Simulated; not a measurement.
**Na3Ga (Pm-3m): check of PAW against all-electron LAPW from a Python script**

How well does PAW follow the all-electron answer for Na3Ga (Pm-3m)? Aim: a check of PAW against all-electron LAPW, for Na3Ga (Pm-3m), run from a script.

Computed with the Python package of the program. The levels of theory stand in the script.

## (1) Starting point

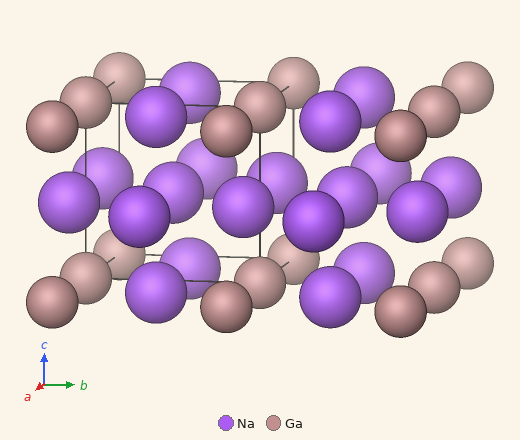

The starting structure, viewed slightly off an axis; sodium purple, gallium pink. 2×2×1 cells are drawn. Atoms on cell faces are repeated.

No structure file is read: the coordinates are typed or built in the script.

## (2) The code

Input file paw_lapw.py:

```python
"""Checking the PAW result for Na3Ga with LAPW."""

from dataclasses import dataclass

import dft as az
import numpy as np
from tabulate import tabulate


@dataclass(frozen=True)
class Options:
    filling: str = "Fermi-Dirac"
    xc: str = "pbesol"


cfg = Options()


def count_gap(report):
    # lowest empty less highest filled band, counting bands; zero where they overlap
    return max(report.get("gap_by_band_count_ev") or 0.0, 0.0)

lattice = az.Lattice.of(
    (4.831935, 0.0, 0.0),
    (0.0, 4.831935, 0.0),
    (0.0, 0.0, 4.831935),
)
sites = [
    ("Na", (0.5, 0.0, 0.5)),
    ("Na", (0.0, 0.5, 0.5)),
    ("Na", (0.5, 0.5, 0.0)),
    ("Ga", (0.0, 0.0, 0.0)),
]
na3ga = az.Crystal(lattice=lattice)
for symbol, position in sites:
    na3ga = na3ga.atom(symbol, position)

model = (
    na3ga.calculation()
    .occupations(cfg.filling)
    .functional(cfg.xc)
    .kpoints(5)
    .stress()
    .forces()
    .band_table()
)
variants = {
    "PAW": model.pseudopotentials("paw"),
    "LAPW": model.pseudopotentials("all_electron", lapw=True),
}
# totals differ by the cores that each treatment holds, so compare what does not depend on them
rows = []
for label, variant in variants.items():
    report = variant.run().report
    levels = np.array(report["eigenvalues_ev"][0]) - report["fermi_energy_ev"]
    print(label, "levels at the first k-point near E_F:", np.round(levels[np.abs(levels) < 5], 3))
    rows.append((label, report["n_electrons"], np.trace(report["stress_gpa"]) / 3, count_gap(report)))
print(tabulate(rows, headers=["treatment", "electrons in bands", "P GPa", "gap by band count eV"], floatfmt=".4f", tablefmt="github"))
```

## (3) The run

Command:

```sh
$ python paw_lapw.py
```

Standard output:

```text
DeckWarning: basis.ecutwfc = 420 eV, auto-derived from the records' recommended cutoffs: set by Na (normal level)
PAW levels at the first k-point near E_F: [-0.246  0.729  0.729  0.729  3.1    3.1  ]
LAPW levels at the first k-point near E_F: [-0.246  0.73   0.73   0.73   3.1    3.1  ]
| treatment   |   electrons in bands |   P GPa |   gap by band count eV |
|-------------|----------------------|---------|------------------------|
| PAW         |              40.0000 | -0.4212 |                 0.0000 |
| LAPW        |              48.0000 | -0.4208 |                 0.0000 |
```

(Warnings from the package without file and line.)

Run time: 5.8 s. Hardware: 1 thread of Arm Neoverse V2, shared host; peak memory 0.43 GiB.

## (4) Run by run

From the records of these 2 runs:

```tsv
run	potentials	energy (eV/atom)	pressure (GPa)	SCF cycles	CPU time (s)
1	paw	-2042.6383	-0.42	7	1.4
2	all_electron	-16522.0982	-0.42	8	3.7
```

Energies are free energies F = E - TS of the smeared occupations. Totals hang on method, basis and potentials, so only like runs compare.

## (5) Summary of results

| quantity | value |
| --- | --- |
| runs compared | 2 |
| difference in pressure | 0.00 GPa |

What this shows: PAW gives -0.421 GPa and LAPW -0.421 GPa, 0.000 GPa apart. They took 1.4 and 3.7 s of processor time. The computed bands are complete only to about 2.0 eV above the Fermi level. The mesh is modest for a metal, so energies can be off by several to tens of meV an atom and pressures by half a GPa or more; differences at equal mesh fare better. This cell is a computed structure, which may not be the phase found in nature. Pressure is positive in compression; the treatments may keep other shells as core, so totals and counts of electrons can differ.
